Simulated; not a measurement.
# Image charges in a defect calculation: O_i in LiMgVO₄

An O interstitial, placed in a void with 5 neighbours (O_i) in LiMgVO₄ (Cmcm), in a supercell of 56 atoms. The total energies were computed with PBEsol. The same total energies are turned into formation energies twice: with the image charges screened by the host's static dielectric constant, and with no image correction.

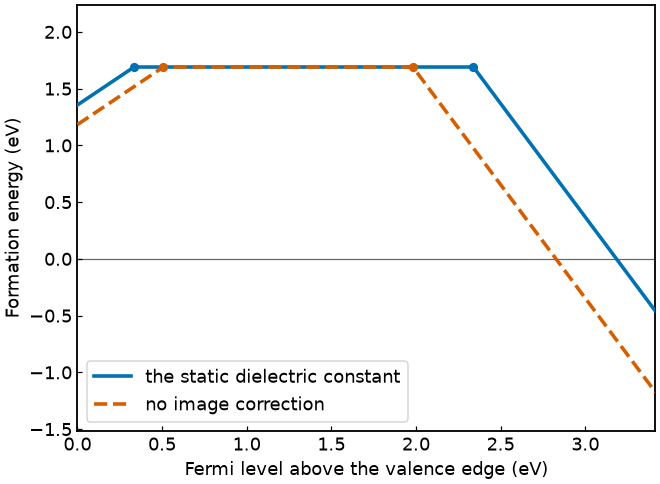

| charge state | static dielectric constant (eV) | no image correction (eV) | difference (eV) |
| --- | --- | --- | --- |
| +1 | 1.36 | 1.18 | −0.17 |
| 0 | 1.69 | 1.69 | 0.00 |
| −1 | 4.31 | 4.13 | −0.17 |
| −2 | 6.37 | 5.65 | −0.71 |

A very large dielectric constant was given, which removes the image correction; the state −2 shifts down by 0.71 eV, while the neutral one stays. ε(+1/0) moves from 0.33 to 0.51 eV above the valence edge. Energies are for the Fermi level at the valence edge, with pure elements as references.

Measured cost of this study's runs, whether or not they are used above, all on 4 threads of Intel Xeon 6975P-C (Granite Rapids), shared host:

| run | level | formula | atoms | charge | k-mesh | cutoff | runs | wall time |
| --- | --- | --- | --- | --- | --- | --- | --- | --- |
| relaxation of atoms | PBEsol | Li8Mg8V8O33 | 57 | -2 to 0 | 1×1×1 | 420 eV | 2 | 54 to 68 s each |
| relaxation of atoms | PBEsol, spin-polarised | Li8Mg8V8O33 | 57 | -2 to +1 | 1×1×1 | 420 eV | 4 | 98 s to 2.1 min each |
| relaxation of atoms | PBEsol | LiMgVO4 | 28 | 0 | 1×1×2 | 420 eV | 1 | 2.6 s |
| SCF and bands | PBEsol | LiMgVO4 | 14 | 0 | 6×6×5 | 420 eV | 2 | 8.8 to 9.1 s each |
| SCF, from a saved state | PBEsol | Li8Mg8V8O33 | 57 | -2 to 0 | 2×2×2 | 420 eV | 6 | 17 to 27 s each |
| SCF and fields at the nuclei, from a saved state | PBEsol, spin-polarised | Li8Mg8V8O33 | 57 | -2 to +1 | 2×2×2 | 420 eV | 4 | 41 to 57 s each |
| SCF | PBEsol | LiMgVO4 | 28 | 0 | 2×2×4 | 420 eV | 1 | 5.4 s |
| place-levels (post-processing) | PBEsol | Li8Mg8V8O33 | 57 | 0 | – | – | 1 | 0.45 s |
| place-levels (post-processing) (altered settings) | PBEsol | Li8Mg8V8O33 | 57 | 0 | – | – | 1 | 0.44 s |

Each time is that of one step. Some steps read the files of earlier runs, which need not all be listed here.
